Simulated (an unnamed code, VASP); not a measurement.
## Cross-check of LaC2 between VASP and the unnamed code

Wanted: the spread between two codes on one cell, functional and k mesh.

Main program and level: unnamed code; plane waves, with VASP 6.6.1 beside it; relaxation of cell and atoms at r2SCAN.

## (1) Starting point

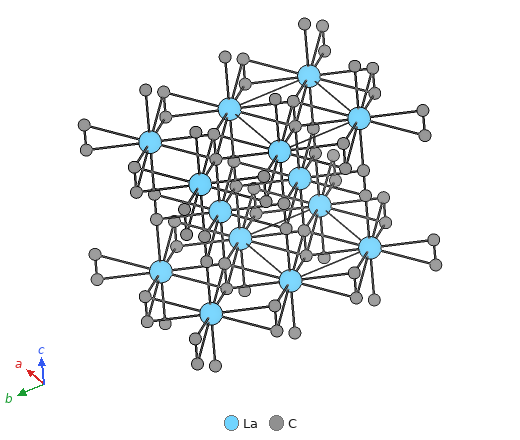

The cell as given, from a free direction (lanthanum blue, carbon grey). 1×2×1 cells are drawn. This picture shows the conventional cell, with its axes. Some periodic images of atoms are drawn too.

Coordinates:

```cif
data_structure
_symmetry_space_group_name_H-M 'P 1'
_symmetry_Int_Tables_number 1
_cell_length_a 4.3053
_cell_length_b 4.3053
_cell_length_c 4.3053
_cell_angle_alpha 125.629
_cell_angle_beta 125.629
_cell_angle_gamma 80.499
_cell_volume 50.86
loop_
_atom_site_label
_atom_site_type_symbol
_atom_site_fract_x
_atom_site_fract_y
_atom_site_fract_z
_atom_site_occupancy
La1 La 0.00000 0.00000 0.00000 1
C2 C 0.40300 0.40300 0.00000 1
C3 C 0.59700 0.59700 0.00000 1
```

## (2) VASP: relaxation of cell and atoms, r2SCAN

The relaxed volume is the usual yardstick between codes: its relative difference is about their pressure difference at one cell divided by the bulk modulus.

Lines of VASP's logs that name or quote its potential files are left out.

The input, INCAR:

```
SYSTEM = LaC2
PREC = Accurate
ENCUT = 560
EDIFF = 1E-06
NELM = 100
ISMEAR = -1
SIGMA = 0.05
LREAL = .FALSE.
ALGO = Normal
METAGGA = R2SCAN
LASPH = .TRUE.
NBANDS = 15
LORBIT = 11
LWAVE = .FALSE.
LCHARG = .FALSE.
KPAR = 4
IBRION = 2
NSW = 60
ISIF = 3
EDIFFG = -0.01
```

The input, POSCAR:

```
LaC2
1.0
   -1.9670000000      1.9670000000      3.2860000000
    1.9670000000     -1.9670000000      3.2860000000
    1.9670000000      1.9670000000     -3.2860000000
La C
1 2
Direct
    0.0000000000      0.0000000000      0.0000000000
    0.4030000000      0.4030000000      0.0000000000
    0.5970000000      0.5970000000      0.0000000000
```

The input, KPOINTS:

```
Automatic mesh
0
Gamma
10 10 10
0 0 0
```

PAW data sets: La and C (PBE family, release 64).

Launch:

```bash
> mpirun -np 4 vasp_std
```

Numbers of over 12 decimals in the logs are rounded to 6 here.

What it wrote:

```text
[banner, memory and clock lines left out]
running    4 mpi-ranks, on    1 nodes
 distrk:  each k-point on    1 cores,    4 groups
 distr:  one band on    1 cores,    1 groups

 POSCAR found type information on POSCAR LaC
 POSCAR found :  2 types and       3 ions
|                                                                             |
|               ----> ADVICE to this user running VASP <----                  |
|                                                                             |
|     You enforced a specific xc type in the INCAR file but a different       |
|     [... a line on the potential file left out ...]
|     I HOPE YOU KNOW WHAT YOU ARE DOING!                                     |
|                                                                             |

 LDA part: xc-table for (None), standard interpolation
 POSCAR, INCAR and KPOINTS ok, starting setup
 FFT: planning ... GRIDC
 FFT: planning ... GRID_SOFT
 FFT: planning ... GRID
 WAVECAR not read
 entering main loop
       N       E                     dE             d eps       ncg     rms          rms(c)
DAV:   1     0.140683804137E+03    0.14068E+03   -0.77608E+03  3116   0.184E+03
DAV:   2    -0.289367627359E+02   -0.16962E+03   -0.16246E+03  4316   0.272E+02
DAV:   3    -0.566957825025E+02   -0.27759E+02   -0.26808E+02  5213   0.136E+02
DAV:   4    -0.579148877752E+02   -0.12191E+01   -0.12159E+01  4804   0.293E+01
DAV:   5    -0.579975761063E+02   -0.82688E-01   -0.82626E-01  4705   0.621E+00    0.809E+00
DAV:   6    -0.506353779361E+02    0.73622E+01   -0.74308E+00  5058   0.193E+01    0.432E+00
DAV:   7    -0.506129703657E+02    0.22408E-01   -0.20130E+00  5196   0.964E+00    0.222E+00
DAV:   8    -0.506471214045E+02   -0.34151E-01   -0.49504E-01  5363   0.644E+00    0.800E-01
DAV:   9    -0.506274785478E+02    0.19643E-01   -0.97150E-02  5232   0.241E+00    0.243E-01
DAV:  10    -0.506273634508E+02    0.11510E-03   -0.18386E-02  5342   0.120E+00    0.112E-01
DAV:  11    -0.506277712476E+02   -0.40780E-03   -0.99628E-04  4456   0.283E-01    0.714E-02
DAV:  12    -0.506287342020E+02   -0.96295E-03   -0.10537E-02  4492   0.977E-01    0.817E-02
DAV:  13    -0.506276141559E+02    0.11200E-02   -0.81983E-03  4688   0.909E-01    0.539E-02
DAV:  14    -0.506276613005E+02   -0.47145E-04   -0.53853E-04  5292   0.154E-01    0.375E-02
[...]
DAV:  27    -0.506277387249E+02   -0.35453E-04   -0.16354E-03  4881   0.213E-01    0.241E-02
DAV:  28    -0.506278273626E+02   -0.88638E-04   -0.34998E-04  4524   0.163E-01    0.252E-02
DAV:  29    -0.506278072911E+02    0.20071E-04   -0.14037E-04  4835   0.137E-01    0.567E-03
DAV:  30    -0.506278085321E+02   -0.12411E-05   -0.67990E-06  4712   0.179E-02    0.459E-03
DAV:  31    -0.506278789073E+02   -0.70375E-04   -0.50957E-04  4425   0.199E-01    0.227E-02
DAV:  32    -0.506278579015E+02    0.21006E-04   -0.53744E-04  4617   0.232E-01    0.160E-03
DAV:  33    -0.506278078489E+02    0.50053E-04   -0.47486E-05  5615   0.523E-02    0.439E-03
DAV:  34    -0.506278082044E+02   -0.35554E-06   -0.11427E-06  3073   0.776E-03
   1 F= -.50627808E+02 E0= -.50623121E+02  d E =-.506278E+02
[...]
2 F= -.50368703E+02 E0= -.50364206E+02  d E =0.259105E+00
[...]
3 F= -.50634905E+02 E0= -.50630236E+02  d E =-.709631E-02
[...]
4 F= -.50634973E+02 E0= -.50630305E+02  d E =-.716499E-02
[...]
5 F= -.50634974E+02 E0= -.50630306E+02  d E =-.716598E-02
 curvature:  -0.07 expect dE=-0.137E-03 dE for cont linesearch -0.167E-06
 ZBRENT: accuracy reached
 trial: gam= 0.01345 g(F)=  0.244E-04 g(S)=  0.201E-02 ort = 0.528E-03 (trialstep = 0.823E+00)
 search vector abs. value=  0.207E-02
 bond charge predicted
       N       E                     dE             d eps       ncg     rms          rms(c)
DAV:   1    -0.506388560873E+02   -0.38819E-02   -0.16068E-01  5290   0.681E+00    0.269E-01
DAV:   2    -0.506364826036E+02    0.23735E-02   -0.52535E-03  4680   0.829E-01    0.139E-01
DAV:   3    -0.506358332042E+02    0.64940E-03   -0.29292E-03  5308   0.623E-01    0.316E-02
DAV:   4    -0.506358482913E+02   -0.15087E-04   -0.98010E-05  5130   0.809E-02    0.180E-02
DAV:   5    -0.506358485606E+02   -0.26929E-06   -0.21840E-05  5588   0.496E-02    0.587E-03
DAV:   6    -0.506358485060E+02    0.54652E-07   -0.67338E-06  4854   0.194E-02
   6 F= -.50635849E+02 E0= -.50631177E+02  d E =-.874317E-03
 trial-energy change:   -0.000874  1 .order   -0.000925   -0.001684   -0.000167
 step:   0.9406(harm=  0.9134)  dis= 0.00131  next Energy=   -50.635860 (dE=-0.886E-03)
 reached required accuracy - stopping structural energy minimisation
```

Parts of OUTCAR (step 2):

```text
ion  position               nearest neighbor table
   1  0.000  0.000  0.000-   2 2.65   3 2.65   3 2.85   2 2.85   3 2.85   3 2.85   3 2.85   2 2.85
                             2 2.85   2 2.85
   2  0.403  0.403  0.000-   3 1.27   1 2.65   1 2.85   1 2.85   1 2.85   1 2.85
   3  0.597  0.597  0.000-   2 1.27   1 2.65   1 2.85   1 2.85   1 2.85   1 2.85

  LATTYP: Found a body centered tetragonal cell.
 ALAT       =     3.9340000000
 C/A-ratio  =     1.6705643111

 Subroutine GETGRP returns: Found 16 space group operations
 (whereof 16 operations were pure point group operations)

The static configuration has the point symmetry D_4h.

 Found    102 irreducible k-points:

   k-points           NKPTS =    102   k-points in BZ     NKDIM =    102   number of bands    NBANDS=     15

   dimension x,y,z NGX =    36 NGY =   36 NGZ =   36
   dimension x,y,z NGXF=    72 NGYF=   72 NGZF=   72

   ENCUT  =  560.0 eV  41.16 Ry    6.42 a.u.   8.31  8.31  8.31*2*pi/ulx,y,z

   NELECT =      19.0000    total number of electrons

 k-points in reciprocal lattice and weights: Automatic mesh
   0.00000000  0.00000000  0.00000000       0.001
   0.10000000 -0.00000000  0.00000000       0.008
   0.20000000 -0.00000000  0.00000000       0.008
   0.30000000  0.00000000  0.00000000       0.008
   0.40000000  0.00000000  0.00000000       0.008
   0.50000000 -0.00000000  0.00000000       0.004
   0.10000000  0.10000000  0.00000000       0.008
   0.20000000  0.10000000  0.00000000       0.016
   0.30000000  0.10000000  0.00000000       0.016
[...]
-0.40000000 -0.40000000  0.40000000       0.002
   0.50000000  0.50000000  0.50000000       0.001

 average (electrostatic) potential at core
       1-102.3385       2 -49.1933       3 -49.1933

 E-fermi :   7.4672

 k-point     1 :       0.0000    0.0000    0.0000
  band No.  band energies     occupation
    ...
      7       2.2885      2.00000
      8       3.9269      2.00000
      9       3.9269      2.00000
     10       7.3286      1.88239
     11       7.3286      1.88238
     12       8.1180      0.00000
     13       9.6149      0.00000
     14      10.2628      0.00000
     15      10.3320      0.00000

 k-point     2 :       0.1000   -0.0000    0.0000
  band No.  band energies     occupation
    ...
      7       2.6997      2.00000
      8       3.7564      2.00000
      9       3.7596      2.00000
     10       7.3724      1.73887
     11       7.4721      0.95107
     12       8.2671      0.00000
     13       9.7329      0.00000
     14      10.2645      0.00000
     15      10.2986      0.00000

 k-point     3 :       0.2000   -0.0000    0.0000
  band No.  band energies     occupation
    ...
      5      -7.6977      2.00000
      6       0.9840      2.00000
      7       2.9893      2.00000
      8       3.3702      2.00000
      9       3.6443      2.00000
     10       7.5481      0.33122
     11       7.8683      0.00066
     12       8.6959      0.00000
     13       9.9574      0.00000
     14      10.2297      0.00000
    ...

  Total        0.0205963      0.0205963     -0.0141632      0.0000000      0.0000000      0.0000000
  in kB        0.6442449      0.6442449     -0.4430197      0.0000000      0.0000000      0.0000000
  external PRESSURE =       0.2818234 kB  Pullay stress =       0.0000000 kB

  energy-cutoff  :      560.00
  volume of cell :       51.22
      direct lattice vectors                 reciprocal lattice vectors
    -1.973887324  1.973887324  3.286579747     0.000000000  0.253307265  0.152133841
     1.973887324 -1.973887324  3.286579747     0.253307265  0.000000000  0.152133841
     1.973887324  1.973887324 -3.286579747     0.253307265  0.253307265  0.000000000

 POSITION                                       TOTAL-FORCE (eV/Angst)
 -----------------------------------------------------------------------------------
      0.00000      0.00000      0.00000        -0.000000     -0.000000      0.000000
      0.00000      0.00000      2.64177         0.000000      0.000000     -0.006923
      0.00000      0.00000      3.93139         0.000000      0.000000      0.006923
 -----------------------------------------------------------------------------------
    total drift:                               -0.000000     -0.000000     -0.000000

  FREE ENERGIE OF THE ION-ELECTRON SYSTEM (eV)
  ---------------------------------------------------
  free  energy   TOTEN  =       -50.6358485060 eV

  energy  without entropy=      -50.6265046523  energy(sigma->0) =      -50.63117658

 reached required accuracy - stopping structural energy minimisation

 total charge
# of ion       s       p       d       f       tot
--------------------------------------------------
    1        1.984   5.711   0.619   0.148   8.462
    2        0.932   1.576   0.000   0.000   2.508
    3        0.932   1.576   0.000   0.000   2.508
--------------------------------------------------
tot          3.848   8.862   0.619   0.148  13.477

[... 3 further parts left out ...]
```

CONTCAR:

```
LaC2
   1.00000000000000
    -1.9738873244103987    1.9738873244103987    3.2865797472110740
     1.9738873244103987   -1.9738873244103987    3.2865797472110740
     1.9738873244103987    1.9738873244103987   -3.2865797472110740
  La              C
     1     2
Direct
     0.0000000000000000    0.0000000000000000    0.0000000000000000
     0.4019019724835958    0.4019019724835958    0.0000000000000000
     0.5980980275164042    0.5980980275164042    0.0000000000000000
```

## (3) the unnamed code: relaxation of cell and atoms, r2SCAN

The unnamed code runs on its default PAW (the set named soft_2) files.

The same cell, functional, mesh and smearing now go to the unnamed code, which takes its cutoff from its data sets.

The input, input.yaml:

```yaml
crystal:
  lattice:
    - [-1.967, 1.967, 3.286]
    - [1.967, -1.967, 3.286]
    - [1.967, 1.967, -3.286]
  atoms:
    - { symbol: La, position: [0.0, 0.0, 0.0] }
    - { symbol: C, position: [0.403, 0.403, 0.0] }
    - { symbol: C, position: [0.597, 0.597, 0.0] }
hamiltonian:
  xc: r2scan
  pseudopotentials: { kind: paw }
kpoints:
  mp_grid: { grid: [10, 10, 10] }
scf:
  occupations: { method: fermi_dirac, width: 0.05 }
relax:
  f_tol: 0.01
  max_steps: 60
  cell: { stress_tol: 0.05 }
output:
  forces: true
  stress: true
```

Launch:

```bash
> dft run input.yaml --threads 4 --pin off --max-ram 9216MiB --backend cpu --events-out ev --progress --plain --runs-dir out
```

What it wrote:

```text
Engine: dft, aarch64-unknown-linux-gnu
Pseudopotentials: kind: paw
Pseudopotential: La, paw, valence charge 11, recommended cutoff 500 eV (meta_gga), La.paw
Pseudopotential: C, paw, valence charge 4, recommended cutoff 500 eV (meta_gga), C.paw
Functional definition: r2SCAN
  parameter k0 = 0.174
  parameter k1 = 0.065
  parameter a1 = 4.9479
  exchange = r2scan_x(k0 = k0, k1 = k1, a1 = a1)
  correlation = r2scan_c
Crystal: 3 atoms, lattice volume = 50.855 Å³
Basis set: ecut = 500 eV, 1275 PW (Γ), exchange–correlation on 128×128×128 points (64 copies of the dense FFT grid, shifted against one another)
Bands: 14, of which v1, the nominal top of the filled ones, is band 10 counted from 1 (9 counted from 0)
Symmetry: 16 space group operations
Space group: I4/mmm (ITA 139), of the structure as read, at distance tolerance 3.7e-5 Å
k-points: 102 of 1000
Non-local potential: La, projectors of the file, l = 0: 3, l = 1: 2, l = 2: 2, l = 3: 3
Non-local potential: C, projectors of the file, l = 0: 2, l = 1: 2, l = 2: 1
PAW form: soft (Blöchl's): semilocal exchange-correlation on the pseudo side does not see the compensation charge
PAW frozen core: La, regenerated for the run's functional (the file was generated under x = pbe(κ = 0.804, μ = 0.219515), c = pbe(β = 0.066725))
PAW frozen core: C, regenerated for the run's functional (the file was generated under x = pbe(κ = 0.804, μ = 0.219515), c = pbe(β = 0.066725))
PAW one-centre angular grid: La, 974 points (default); XC on 160 Gauss nodes
PAW one-centre angular grid: C, 302 points (default); XC on 239 of its mesh's 2573 points in the sphere
Initial density: superposition of atomic densities (neutral atoms: chi_scale 0, normalization atom), corrected by the library's trained network
Initial wavefunctions: pseudopotential atomic-orbital guess
Functional: x = r2scan, c = r2scan; τ floored in thin density (d = 2e-4 eV/Å³)
SCF iter   1: F=—  HF=-6768.952697 eV  |F-HF|=—  |Δ(HF+E_count)|=         —  Δρ=8.87e-3  dr2=6.27e-2  dr2_τ=3.35e-1  ethr=1.77e-3  ⟨swp⟩=4.3  Hψ=7100  notcnv=0
preconditioner: auto → Kerker (q_TF=auto, 2.315 Å⁻¹)  [metal: Δε(μ)=0.022 eV  Ē_g=12.427 eV  σ=0.050 eV  W_gap=0.11  n_scr=14 (ndim 8)  ℏωp=21.5 eV  f_vac=0.000  D(μ)=1.15/eV (n_scr^D=10)]
SCF iter   2: F=—  HF=-6768.983667 eV  |F-HF|=—  |Δ(HF+E_count)|=   3.10e-2  Δρ=5.04e-3  dr2=1.77e-2  dr2_τ=5.69e-4  ethr=3.30e-4  ⟨swp⟩=2.6  Hψ=3505  notcnv=0  defer=1
SCF iter   3: F=—  HF=-6768.977960 eV  |F-HF|=—  |Δ(HF+E_count)|=   5.71e-3  Δρ=1.02e-3  dr2=3.56e-4  dr2_τ=2.71e-5  ethr=9.30e-5  ⟨swp⟩=3.3  Hψ=3070  notcnv=0  defer=1
SCF iter   4: F=—  HF=-6768.978112 eV  |F-HF|=—  |Δ(HF+E_count)|=   1.52e-4  Δρ=2.94e-4  dr2=4.83e-5  dr2_τ=1.32e-6  ethr=1.88e-6  ⟨swp⟩=2.3  Hψ=2873  notcnv=0  defer=1
SCF iter   5: F=—  HF=-6768.978125 eV  |F-HF|=—  |Δ(HF+E_count)|=   1.27e-5  Δρ=5.24e-5  dr2=9.66e-7  dr2_τ=4.73e-8  ethr=2.54e-7  ⟨swp⟩=2.1  Hψ=2294  notcnv=0  defer=1
SCF iter   6: F=-6768.978126 eV  HF=-6768.978126 eV  |F-HF|=1.72e-8  |Δ(HF+E_count)|=   9.89e-7  Δρ=8.64e-6  dr2=3.23e-8  dr2_τ=1.80e-9  ethr=5.26e-10  ⟨swp⟩=5.0  Hψ=5729  notcnv=0
SCF 1 converged in 6 iterations: F = -6768.978126 eV  dr2 = 3.23e-8
  greatest PAW one-centre occupation: 0.967 electrons in one spin orbital (limit 2), on the La atom at site 0 (counted from 0), in its partial waves of l = 0
relax step   1: F+E_penalty+E_count = -6768.97812603 eV  Δ(F+E_penalty+E_count) = +0.000e0 eV  max|allowed force component| = 7.803e-1 eV/Å  Δτ_max = 0.0000 Å  P = +1.835 GPa  Ω = 50.855 Å³  (6 SCF iters, dr2 threshold 1.00e-7 eV, accepted)
[...]
relax step   2: F+E_penalty+E_count = -6768.97628886 eV  Δ(F+E_penalty+E_count) = +1.837e-3 eV  max|allowed force component| = 2.235e-1 eV/Å  Δτ_max = 0.0031 Å  P = -1.504 GPa  Ω = 52.528 Å³  energy of the carried Pulay correction = -3.863e-4 eV  (6 SCF iters, dr2 threshold 3.00e-7 eV, rejected (line search))
[...]
relax step   3: F+E_penalty+E_count = -6768.98433023 eV  Δ(F+E_penalty+E_count) = -6.204e-3 eV  max|allowed force component| = 7.800e-2 eV/Å  Δτ_max = 0.0049 Å  P = -0.002 GPa  Ω = 51.456 Å³  energy of the carried Pulay correction = -1.403e-4 eV  (9 SCF iters, accepted)
[...]
relax step   4: F+E_penalty+E_count = -6768.98441298 eV  Δ(F+E_penalty+E_count) = -8.275e-5 eV  max|allowed force component| = 4.364e-3 eV/Å  Δτ_max = 0.0006 Å  P = -0.001 GPa  Ω = 51.403 Å³  energy of the carried Pulay correction = -1.278e-4 eV  (3 SCF iters, dr2 threshold 3.00e-7 eV, accepted)
[...]
relax step   5: F+E_penalty+E_count = -6768.98452972 eV  Δ(F+E_penalty+E_count) = -1.167e-4 eV  max|allowed force component| = 4.130e-3 eV/Å  Δτ_max = 0.0000 Å  P = -0.002 GPa  Ω = 51.403 Å³  stress off target by 1.20e-2 GPa  SCF on the basis re-selected at this cell (its energy is not comparable with the rows above)  (5 SCF iters)
basis re-selected at this cell: Δ(F+E_penalty+E_count) = -1.167e-4 eV, ΔP = -0.001 GPa vs the last step (what re-selecting the basis moved, of the pressure what is left beyond the Pulay correction that the steps carried, after the strain that the cell walked since its last selection, with what the two solves' SCF thresholds leave and, on support functions, any second-order correction that the steps lacked; it is no m [...]
SCF converged after 5 iterations
Free energy (F): -6768.984530 eV
Harris-Foulkes:  -6768.984530 eV  (|F-HF|=9.09e-13)
Internal energy: -6768.975132 eV  (E = F + TS)
E sigma→0 (E₀):  -6768.979831 eV
Entropy (-TS):   -0.009398 eV (-3.133 meV/atom)
Fermi energy:    10.506162 eV
--- Per-component energies (eV) ---
  E_band       = -40.088184
  E_kinetic    = 365.024070
  E_local      = -515.099188  (includes V_loc(G=0)·N_el)
  E_nonlocal   = 149.385929
  E_hartree    = 155.141751
  E_xc         = -225.728940
  E_vxc        = -289.064500  (∫ρ·V_xc dr)
  E_paw        = -5638.852835  (= ΣΔE_a)
  E_vpaw       = -75.587416  (= ΣTr[D̂ρ^β])
  E_aug_tail   = 0.000007  (compensation charges beyond the density's cutoff)
  E_vtau       = 14.969430  (kinetic-family band-sum trace: ∫τ·v_τ [+ j·A + Jᵃ·Aᵃ] dr)
  E_ewald      = -1058.864889
  E_core_change = 0.018965  (= ΣΔE_core)
  E_smearing   = -0.009398  (= −TS)
  E_closure    = 0.000000  (closes the sum)
  Σ components = -6768.984530   (vs F -6768.984530, Δ=0.00e0)
--- Forces (eV/Å), atoms counted from 1 ---
  atom   1  La    -0.00000000     0.00000000     0.00000000
  atom   2  C      0.00000000    -0.00000000    -0.00413016
  atom   3  C      0.00000000    -0.00000000     0.00413016
  max |Σ_I F_I| component: 1.39e-17 eV/Å
--- Stress (GPa, compression-positive) ---
       -0.009392       0.000000       0.000000
        0.000000      -0.009392       0.000000
       -0.000000       0.000000       0.012011
  P = ⅓ Tr σ = -0.0023 GPa (-0.023 kbar)
--- Relaxed structure (4 steps of the walk, 3 accepted, 1 SCFs on fresh bases) ---
  F+E_penalty+E_count = -6768.98452972 eV   max|allowed force component| = 4.130e-3 eV/Å   (the final SCF, on the basis selected at the relaxed cell)
  cell:  # Å, volume = 51.4027 Å³
    - [-1.976757, 1.976757, 3.288663]
    - [1.976757, -1.976757, 3.288663]
    - [1.976757, 1.976757, -3.288663]
  atoms:
    - { symbol: La, position: [0, 0, 0] }
    - { symbol: C, position: [0.402163, 0.402163, 0] }
    - { symbol: C, position: [0.597837, 0.597837, 0] }
```

Wall time 11 s (4 threads of Arm Neoverse V2, shared host); peak memory 0.51 GiB; 40 s of CPU time.

## (4) Differences

Known differences besides the PAW data sets themselves: VASP keeps PBE cores, the unnamed code makes them for the functional; both relaxations stop at a tolerance, which leaves soft axes loose, and VASP keeps its plane-wave basis; the cutoff is 500 eV in the unnamed code and 560 eV in VASP; the unnamed code adds a Pulay correction to the stress that steers its cell, VASP none. Total energies have different zeros and are not compared.

Both answers:

| quantity | unnamed code | VASP | difference |
| --- | --- | --- | --- |
| volume (Å³) | 51.40 | 51.22 | +0.35 % |
| edge a after relaxation, in the typed setting (Å) | 4.316 | 4.312 | +0.10 % |

The walks stopped with 0.00 GPa left in the unnamed code and 0.03 GPa in VASP; each walk ends within a tolerance, so the volume difference is uncertain by about these residues over the bulk modulus, most in soft cells.

## (5) Summary of results

| Item | Value |
| --- | --- |
| difference in volume (relaxation of cell and atoms, r2SCAN) | 0.35 % |

The difference in volume is 0.35 % (relaxation of cell and atoms, r2SCAN), within the 1.2 % picked in this series as the mark of a large difference, as far as the stopping tolerances let one tell. Differences of this kind measure data sets and numerical settings, not the functional's error against experiment.

[Lines on the potential files, build, host, timing and source positions are cut from VASP's logs without a mark.]

[Logs are printed without paths, hosts, clocks, repeated set-up lines and the standing remarks that a program may print on its own settings, such as how far it seeks lower states.]

[Hosts, paths, dates, database ids (printed as entryN), source tags and the programs' standing remarks are cut or masked in the printed files.]
